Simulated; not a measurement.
# RbBi₂: crystal structure

RbBi₂ in the cubic space group Fd3̄m, a = 9.487 Å. The picture shows the structure after relaxing cell and atoms with PBEsol.

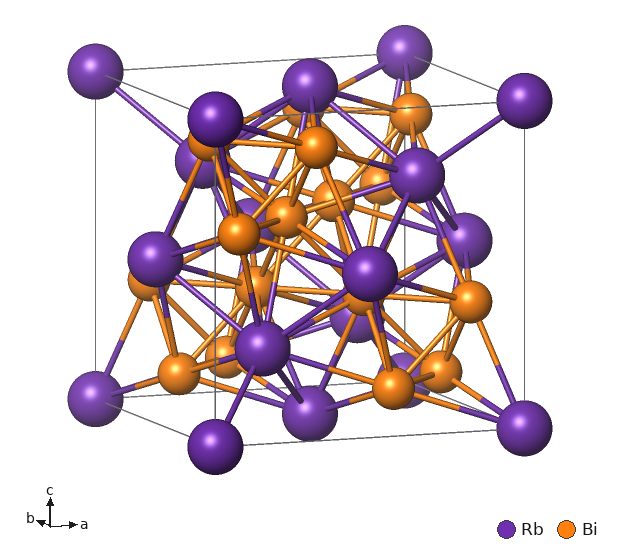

The frame is the conventional cell.

Around each Rb lie four Rb, at the corners of a regular tetrahedron, 4.11 Å away. Each Bi has six Rb and six Bi neighbours, six at 3.35 Å and six at 3.93 Å, at the corners of a distorted icosahedron.

The conventional cell holds 8 formula units in 854.0 Å³, which makes a density of 7.83 g/cm³.

Run time: 19 s on 8 threads of Arm Neoverse V2, shared host (cell relaxation, PBEsol, RbBi2, 6 atoms, k-mesh 6×6×6, cutoff 898 eV).
